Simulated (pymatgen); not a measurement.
# Cr₆Ni₁₆Si₇: X-ray and neutron lines compared

Cr₆Ni₁₆Si₇ (space group Fm3̄m, No. 225), a = 11.053 Å (computed by DFT). Both patterns were computed from this one structure by kinematic theory, for Cu Kα radiation (1.5418 Å) and neutrons of 1.1545 Å (nuclear scattering alone). The axis d doesn’t depend on the wavelength, so lines of the same planes stand at the same place.

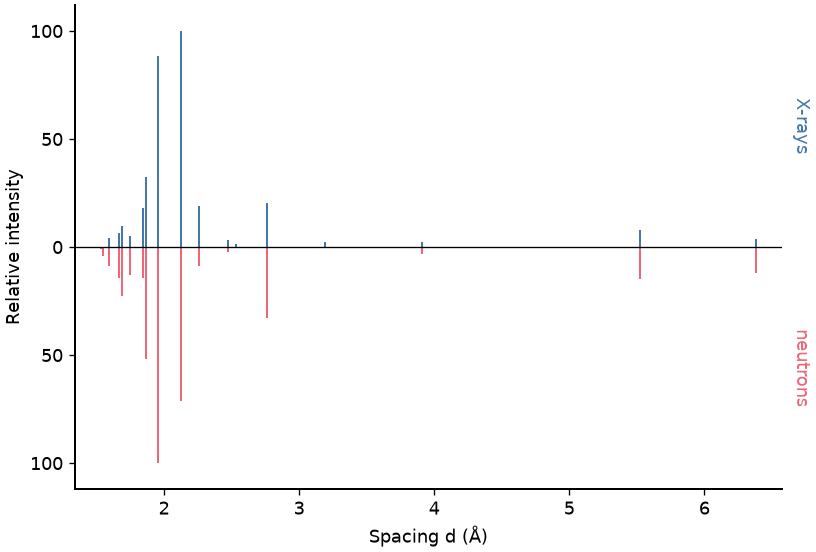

In the range that both cover, (511) (d = 2.127 Å) is the strongest line with X-rays and (440) (d = 1.954 Å) with neutrons. (511) goes from 100 % with X-rays to 71 % with neutrons. X-rays scatter from electrons, so Ni with 28 of them outweighs Si with 14, and the atoms' scattering falls off towards small d. Neutrons scatter from nuclei, without such a fall-off, and with scattering lengths that have nothing to do with the number of electrons: 10.3 fm for Ni, 3.6 fm for Cr and 4.1 fm for Si. The X-ray pattern was computed with B factors of 0.6 to 1.0 Å², the neutron pattern with the atoms at rest. Both patterns are scaled to their strongest line in the range shown; lines under about 0.5 % are missing. The run says nothing on whether this crystal structure is the stable one.

What the underlying runs cost (pymatgen, Cr6Si7Ni16), all on 1 thread of Arm Neoverse V2, shared host:

| run | wall time |
| --- | --- |
| X-ray powder pattern | 1.2 s |
| neutron powder pattern | 1.2 s |
